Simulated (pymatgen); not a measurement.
# Fe₂CoO₄ seen with X-rays and with neutrons

Fe₂CoO₄, cubic, space group Fd3̄m (No. 227), a = 8.446 Å (computed by DFT). Both patterns were computed from this one structure by kinematic theory, for X-rays of 0.1173 Å and neutrons of 1.622 Å (nuclear scattering alone). The axis Q = 4π sin θ/λ doesn’t depend on the wavelength, so lines of the same planes stand at the same place.

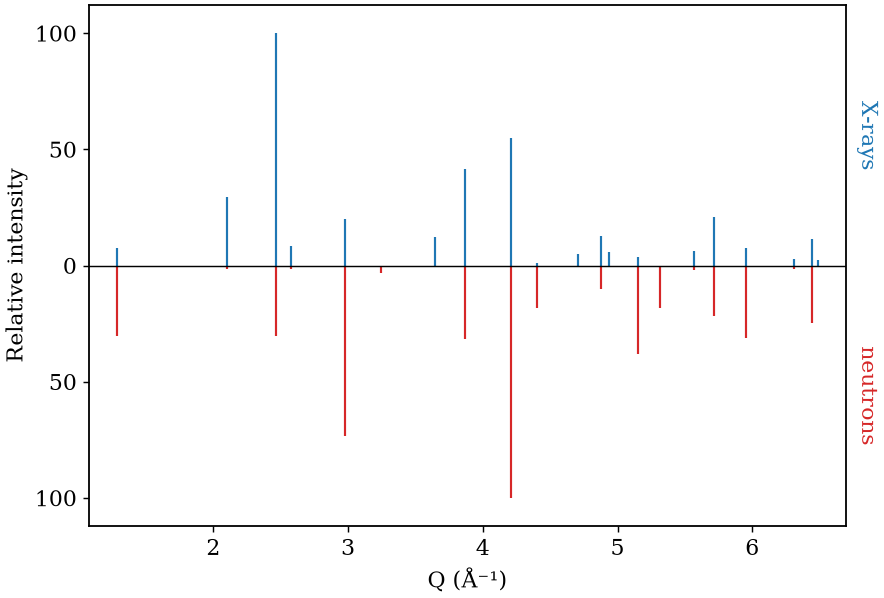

In the range that both cover, (311) (d = 2.547 Å) is the strongest line with X-rays and (440) (d = 1.493 Å) with neutrons. (400) goes from 20 % with X-rays to 74 % with neutrons. (311) goes from 100 % with X-rays to 30 % with neutrons. X-rays scatter from electrons, so Co with 27 of them outweighs O with 8, and the atoms' scattering falls off towards high Q. Neutrons scatter from nuclei, without such a fall-off, and with scattering lengths that have nothing to do with the number of electrons: 2.5 fm for Co, 9.4 fm for Fe and 5.8 fm for O. Both patterns are scaled to their strongest line in the range shown; lines under about 1 % are missing.

Measured cost of the runs behind these results (pymatgen, Fe2CoO4), all on 1 thread of Arm Neoverse V2, shared host:

| run | wall time |
| --- | --- |
| X-ray powder pattern | 1.3 s |
| neutron powder pattern | 1.6 s |
